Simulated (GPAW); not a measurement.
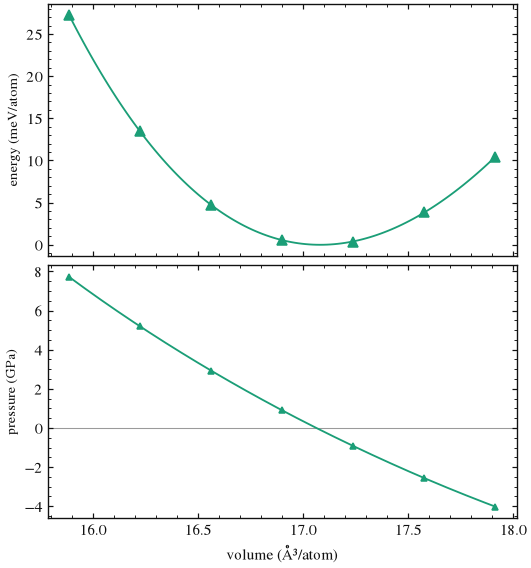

The picture above shows the energy and pressure against volume for SrO, space group Fm-3m (No. 225).

Cell as given: a = 3.629 Å, b = 3.629 Å, c = 3.629 Å, α = 60.00°, β = 60.00°, γ = 60.00°; 2 atoms.

Method: PAW DFT in plane waves, on a grid or in atomic orbitals, no spin polarisation; energies at scaled volumes of the given cell, shape and fractions fixed, counted from the fit's minimum, third-order Birch-Murnaghan fit (GPAW 26.7.0). Level: BLYP with D3(BJ).

```csv
setting,value
k mesh,7×7×7
occupations,Fermi–Dirac
smearing width,0.05 eV
potentials,PAW data sets made by gpaw setup for the functional
wave cutoff,800 eV
program settings,basis pw
```

> How stiff is the solid, and where is its volume at rest?

A third-order Birch–Murnaghan fit gives V0 = 17.08 Å³/atom, B0 = 90.4 GPa and B′ = 5.0.

> Read off the course of the pressure.

It falls from 7.72 GPa at volume 15.89 Å³/atom to −4.02 GPa at 17.92 Å³/atom, and changes sign near 17.07 Å³/atom.

Cost: the BLYP+D3(BJ) equation of state behind this (2 atoms in its input) took 55 s of wall time on one thread of Arm Neoverse V2. The host was shared with other jobs.
